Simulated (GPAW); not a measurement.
# How ZrSe2 absorbs and reflects light

Aim: the dielectric function of ZrSe2, and the optical constants that follow from it. The cell comes from an older database entry, whose edges can differ from later determinations, mostly by under a per cent.

Program: GPAW 26.7.0. Level of theory: DFT, PBE, plane-wave PAW (GPAW data sets), scalar-relativistic, RPA, optical limit. Results are calculated unless marked as measured.

The database entry behind the starting cell differs from later determinations by our own check (c about 0.8 % long), so it need not match the best structure at ambient conditions.

### Step 1. The structure

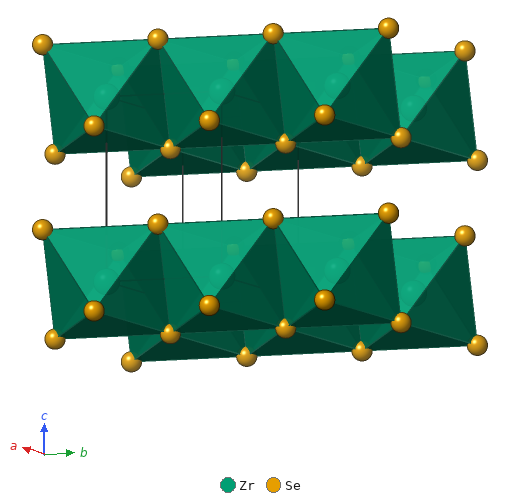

Start, viewed from a free direction; zirconium teal, selenium orange. 1×2×1 cells are drawn. Some periodic images of atoms are drawn too.

Coordinates:

```cif
data_structure
_symmetry_space_group_name_H-M 'P-3m1'
_symmetry_Int_Tables_number 164
_cell_length_a 3.7980
_cell_length_b 3.7980
_cell_length_c 6.1920
_cell_angle_alpha 90.000
_cell_angle_beta 90.000
_cell_angle_gamma 120.000
_cell_volume 77.35
loop_
_atom_site_label
_atom_site_type_symbol
_atom_site_symmetry_multiplicity
_atom_site_Wyckoff_symbol
_atom_site_fract_x
_atom_site_fract_y
_atom_site_fract_z
_atom_site_occupancy
Zr1 Zr 1 a 0.00000 0.00000 0.00000 1
Se1 Se 2 d 0.66667 0.33333 0.75000 1
```

### Step 2. Ground state

The self-consistent density comes first; it also tells whether there is a gap, which decides the occupations and the need for a Drude term.

This step: DFT, PBE, plane-wave PAW (GPAW data sets), scalar-relativistic, ground state (GPAW 26.7.0).

Input file gs.py:

```python
from ase import Atoms
from ase.dft.bandgap import bandgap
from gpaw import GPAW, PW, FermiDirac

atoms = Atoms(['Zr', 'Se', 'Se'],
              cell=[[3.798000000000, 0.000000000000, 0.000000000000],
                    [-1.899000000000, 3.289164483600, 0.000000000000],
                    [0.000000000000, 0.000000000000, 6.192000000000]],
              scaled_positions=[[0.000000000000, 0.000000000000, 0.000000000000],
                                [0.666666666700, 0.333333333300, 0.750000000000],
                                [0.333333333300, 0.666666666700, 0.250000000000]],
              pbc=[True, True, True])
atoms.calc = GPAW(mode=PW(500), xc='PBE', kpts={'size': (9, 9, 4), 'gamma': True},
                  occupations=FermiDirac(0.05), maxiter=150, txt='gs.txt')
print('energy (eV)', atoms.get_potential_energy())
print('Fermi level (eV)', atoms.calc.get_fermi_level())
print('valence electrons', atoms.calc.get_number_of_electrons())
print('gap (eV)', bandgap(atoms.calc, output=None)[0])
print('direct gap (eV)', bandgap(atoms.calc, direct=True, output=None)[0])
atoms.calc.write('gs.gpw')
```

On the command line:

```console
OMP_NUM_THREADS=1 python gs.py
```

Numbers of over 12 decimals in the logs are rounded to 6 here.

Log:

```text
__  _  _
 | _ |_)|_||  |
 |__||  | ||/\| - 26.7.0

Versions:
  Python: 3.12.14
  ASE:    3.29.0
  Numpy:  2.5.5
  Scipy:  1.18.1
  Libxc:  7.0.0

Input parameters:
  mode=PW(ecut=500.0),
  kpts=MonkhorstPack(size=(9, 9, 4), gamma=True),
  maxiter=150,
  occupations=Occupations(name='fermi-dirac', width=0.05, fixmagmom=False),
  xc=XC(name='PBE')

Diagonalizing LCAO Hamiltonian
Converting LCAO to pw mode

            Se

        Se

       Zr

Atoms  # Å, Bohr magnetons
|   | symbol |         x |        y |        z |    initial magnetic moments |
| 0 |     Zr |  0.000000 | 0.000000 | 0.000000 | ( 0.0000,  0.0000,  0.0000) |
| 1 |     Se |  1.899000 | 1.096388 | 4.644000 | ( 0.0000,  0.0000,  0.0000) |
| 2 |     Se | -0.000000 | 2.192776 | 1.548000 | ( 0.0000,  0.0000,  0.0000) |

Unit cell  # Å
| periodic |         x |        y |        z |  lengths |     angles |
|      yes |  3.798000 | 0.000000 | 0.000000 | 3.798000 |  90.000000 |
|      yes | -1.899000 | 3.289164 | 0.000000 | 3.798000 |  90.000000 |
|      yes |  0.000000 | 0.000000 | 6.192000 | 6.192000 | 120.000000 |

Number of symmetries: 12
Symmetry operations  # r_c * U_cc + t_c -> r_c
|    | kind |            matrix            |
|  0 |  σ   |  1, 1, 0,  0,-1, 0,  0, 0, 1 |
|  1 |  S6  |  1, 1, 0, -1, 0, 0,  0, 0,-1 |
|  2 |  E   |  1, 0, 0,  0, 1, 0,  0, 0, 1 |
|  3 |  C2  |  1, 0, 0, -1,-1, 0,  0, 0,-1 |
|  4 |  C2  |  0, 1, 0,  1, 0, 0,  0, 0,-1 |
|  5 |  C3  |  0, 1, 0, -1,-1, 0,  0, 0, 1 |
|  6 |  S6  |  0,-1, 0,  1, 1, 0,  0, 0,-1 |
|  7 |  σ   |  0,-1, 0, -1, 0, 0,  0, 0, 1 |
|  8 |  σ   | -1, 0, 0,  1, 1, 0,  0, 0, 1 |
|  9 |  i   | -1, 0, 0,  0,-1, 0,  0, 0,-1 |
| 10 |  C3  | -1,-1, 0,  1, 0, 0,  0, 0, 1 |
| 11 |  C2  | -1,-1, 0,  0, 1, 0,  0, 0,-1 |

BZ-sampling:
  Number of BZ points: 324
  Number of IBZ points: 43

  Monkhorst-Pack size: [9, 9, 4]
  Monkhorst-Pack shift: [0.0, 0.0, 0.125]

K-points  # in reciprocal-cell coordinates
|     |                                coordinates |     weight |
|   0 | (  0.00000000,   0.00000000,   0.00000000) | 0.00308642 |
|   1 | (  0.00000000,   0.00000000,   0.25000000) | 0.00617284 |
|   2 | (  0.00000000,   0.00000000,   0.50000000) | 0.00308642 |
|   3 | (  0.11111111,   0.00000000,  -0.25000000) | 0.01851852 |
|   4 | (  0.11111111,   0.00000000,   0.00000000) | 0.01851852 |
|   5 | (  0.11111111,   0.00000000,   0.25000000) | 0.01851852 |
|   6 | (  0.11111111,   0.00000000,   0.50000000) | 0.01851852 |
|   7 | (  0.22222222,  -0.11111111,   0.00000000) | 0.01851852 |
|   8 | (  0.22222222,  -0.11111111,   0.25000000) | 0.03703704 |
|   9 | (  0.22222222,  -0.11111111,   0.50000000) | 0.01851852 |
| ... |                                            |            |
|  42 | (  0.44444444,   0.44444444,   0.50000000) | 0.01851852 |

Plane wave coefficients: 1976
Cutoff: 500.0 eV

Spin-components: 1 (collinear spins)
Bands:           19
Projectors:      16
Spin-degeneracy: 2
Datatype:        complex128

Parallelization:
  kpt:    1
  domain: 1
  band:   1

Density:
  Valence electrons: 24.0
  Components: 1
  Grid points: [20 20 32]
  Charge: 0.0  # |e|

Potential:
  Grid points: [20 20 32]

species:
  Zr:
    name:    Zirconium
    id:
    Z:       40.0
    valence: 12
    core:    28
    charge:  0.0  # [|e|]
    compensation charges:
      type: gauss
      rc: 0.40  # [Å]
      lmax: 2
    cutoffs:
      filter: 2.39  # [Å]
      core: 1.59  # [Å]
    projectors
    | kind |    occ | energy [eV] | rcut [Å] |
    |   4s |  2.000 |     -54.478 |    1.323 |
    |   5s |  2.000 |      -4.438 |    1.323 |
    |   4p |  6.000 |     -32.467 |    1.334 |
    |   5p |  0.000 |      -1.470 |    1.334 |
    |   4d |  2.000 |      -3.600 |    1.244 |
    |    d |        |      23.611 |    1.244 |

    Using partial waves for Zr as LCAO basis

  Se:
    name:    Selenium
    id:
    Z:       34.0
    valence: 6
    core:    28
    charge:  0.0  # [|e|]
    compensation charges:
      type: gauss
      rc: 0.27  # [Å]
      lmax: 2
    cutoffs:
      filter: 1.77  # [Å]
      core: 2.67  # [Å]
    projectors
    | kind |    occ | energy [eV] | rcut [Å] |
    |   4s |  2.000 |     -17.277 |    0.847 |
    |   4p |  4.000 |      -6.512 |    1.005 |
    |    s |        |       9.935 |    0.847 |
    |    p |        |      20.699 |    1.005 |
    |    d |        |       0.000 |    0.847 |

    Using partial waves for Se as LCAO basis

Reference energy: -230100.635496  # eV

eigensolver:
  PPCG
  Converge bands: occupied
  niter=2

density mixing:
  MSR1-Mixer
  Pratt-step length: 0.05
  Maximum mixing coefficient: 0.75
  Old densities: 10
  SVD Regularization: 0.005
  Good broyden scale: 1.0
  Trust region scale: 1.0
  Backstep threshold: 4.0
  History deletion threshold: 6.0
  Fourier metric: weight=20.0, sigma=0.015

occupation numbers:
  Fermi-Dirac:
    width: 0.0500  # eV

poisson solver:
  ecut: 4000.0  # eV

xc functional:
  name: PBE with 2 nearest neighbor stencil

convergence criteria:
- Maximum [total energy] change in last 3 cyles: 0.0005 eV / valence electron
- Maximum integral of absolute [dens]ity change: 0.0001 electrons / valence electron
- Maximum integral of absolute [eigenst]ate change: 4e-08 eV^2 / valence electron
maximum number of iterations: 150

SCF iterations
|iter     |      energy | eigst |  dens |
|iter:   1||  -18.845062 | +0.21 |       |
|iter:   2||  -18.749776 | -1.75 | -1.10 |
|iter:   3||  -18.448633 | -1.37 | -1.14 |
|iter:   4||  -18.448704 | -2.04 | -1.60 |
|iter:   5||  -18.445040c| -2.69 | -1.90 |
|iter:   6||  -18.443337c| -3.32 | -2.10 |
|iter:   7||  -18.443357c| -4.61 | -3.20 |
|iter:   8||  -18.443362c| -5.93 | -3.64 |
|iter:   9||  -18.443362c| -6.99 | -4.42c|
|iter:  10||  -18.443362c| -8.02c| -5.31c|

Converged in 10 steps
SCF loop duration: 16.785 s (1.678 s/step)
Energy contributions relative to reference atoms: (reference = -230100.635496)

Energy contributions:
  Kinetic:          24.465223
  Coulomb:         -26.589838
  Zero:              0.227980
  External:          0.000000
  Xc:              -16.546533
  Entropy:          -0.000387
  Spinorbit:         0.000000
  ----------------------------
  Free energy:     -18.443556
  Extrapolated:    -18.443362

dipole moment: (-6.928710, -12.000877, -22.592191)  # |e|*Ang

Fermi level: 5.817
Eigenvalues  # (at kpt = [0.000, 0.000, 0.000])
| band index |      eig [eV] | occ [0-2] |
|          0 |       -43.852 |     2.000 |
|        ... |               |           |
|          4 |        -7.581 |     2.000 |
|          5 |        -6.325 |     2.000 |
|          6 |         0.951 |     2.000 |
|          7 |         2.896 |     2.000 |
|          8 |         2.896 |     2.000 |
|          9 |         5.562 |     1.988 |
|         10 |         5.562 |     1.988 |
|         11 |         5.617 |     1.964 |
|         12 |         6.672 |     0.000 |
|         13 |         6.672 |     0.000 |
|         14 |         7.205 |     0.000 |
|         15 |         9.959 |     0.000 |
|         16 |         9.959 |     0.000 |
|         17 |        10.382 |     0.000 |
|         18 |        10.687 |     0.000 |

Gap: 0.413 eV
Transition (v -> c):
  (s=0, k=0, n=11, [0.00, 0.00, 0.00]) -> (s=0, k=35, n=12, [0.44, 0.00, 0.50])
Direct/indirect transitions are different
Direct gap: 1.054 eV
Transition at: (s=0, k=0, n=11, [0.00, 0.00, 0.00])

--- standard output ---
energy (eV) -18.443362
Fermi level (eV) 5.817184
valence electrons 24.0
gap (eV) 0.412841
direct gap (eV) 1.054172
```

The job ended after 19 s (1 thread of Arm Neoverse V2, shared host; peak memory 0.18 GiB).

This step gave:

| Item | Value |
| --- | --- |
| energy | -18.44 eV |
| Fermi energy | 5.817 eV |
| gap on the k-mesh | 0.4128 eV |
| direct gap on the mesh | 1.054 eV |
| electrons | 24 |

There is a gap, 0.41 eV on this mesh (points off the mesh can give less), so no carriers' term is needed.

### Step 3. Bands for the response

The response needs many more empty bands than the density does.

This step: DFT, PBE, plane-wave PAW (GPAW data sets), scalar-relativistic, bands at fixed density (GPAW 26.7.0).

Input file nscf.py:

```python
from ase.dft.bandgap import bandgap
from gpaw import GPAW, FermiDirac

calc = GPAW('gs.gpw').fixed_density(kpts={'size': (9, 9, 5), 'gamma': True}, nbands=54, convergence={'bands': 48},
                                    occupations=FermiDirac(0.001), txt='nscf.txt')
print('gap (eV)', bandgap(calc, output=None)[0])
print('direct gap (eV)', bandgap(calc, direct=True, output=None)[0])
print('top band over the Fermi level (eV)', min(calc.get_eigenvalues(kpt=k)[47] for k in range(len(calc.get_ibz_k_points()))) - calc.get_fermi_level())
calc.write('full.gpw', mode='all')
```

On the command line:

```console
OMP_NUM_THREADS=1 python nscf.py
```

Log:

```text
Diagonalizing LCAO Hamiltonian
Converting LCAO to pw mode
convergence criteria:
- Maximum integral of absolute [eigenst]ate change: 4e-08 eV^2 / valence electron
maximum number of iterations: 150

SCF iterations
|iter     |      energy | eigst |  dens |
|iter:   1||             | +3.60 |       |
|iter:   2||             | +2.28 |       |
|iter:   3||             | +1.30 |       |
|iter:   4||             | +0.22 |       |
|iter:   5||             | -0.76 |       |
|iter:   6||             | -1.67 |       |
|iter:   7||             | -2.57 |       |
|iter:   8||             | -3.54 |       |
|iter:   9||             | -4.39 |       |
|iter:  10||             | -5.31 |       |
|iter:  11||             | -6.09 |       |
|iter:  12||             | -6.88 |       |
|iter:  13||             | -7.45c|       |
SCF steps: 13
  __  _  _
 | _ |_)|_||  |
 |__||  | ||/\| - 26.7.0

Versions:
  Python: 3.12.14
  ASE:    3.29.0
  Numpy:  2.5.5
  Scipy:  1.18.1
  Libxc:  7.0.0

Input parameters:
  mode=PW(ecut=500.0),
  convergence={'bands': 48},
  gpts=array([20, 20, 32]),
  kpts=MonkhorstPack(size=(9, 9, 5), gamma=True),
  maxiter=150,
  nbands=54,
  occupations=Occupations(name='fermi-dirac', width=0.001, fixmagmom=False),
  parallel={},
  xc=XC(name='PBE')

--- standard output ---
gap (eV) 0.408858
direct gap (eV) 1.054172
top band over the Fermi level (eV) 27.216108
```

Run time: 80 s. Hardware: 1 thread; peak memory 0.26 GiB.

This step gave:

| Item | Value |
| --- | --- |
| gap on the k-mesh | 0.4089 eV |

(Continued in part 2 of 2.)

[Machine, clock and banner lines and Python warnings are left out of the logs.]

[Logs are printed without paths, hosts, clocks, repeated set-up lines and the standing remarks that a program may print on its own settings, such as how far it seeks lower states.]

[Hosts, paths, dates, database ids (printed as entryN), source tags and the programs' standing remarks are cut or masked in the printed files.]
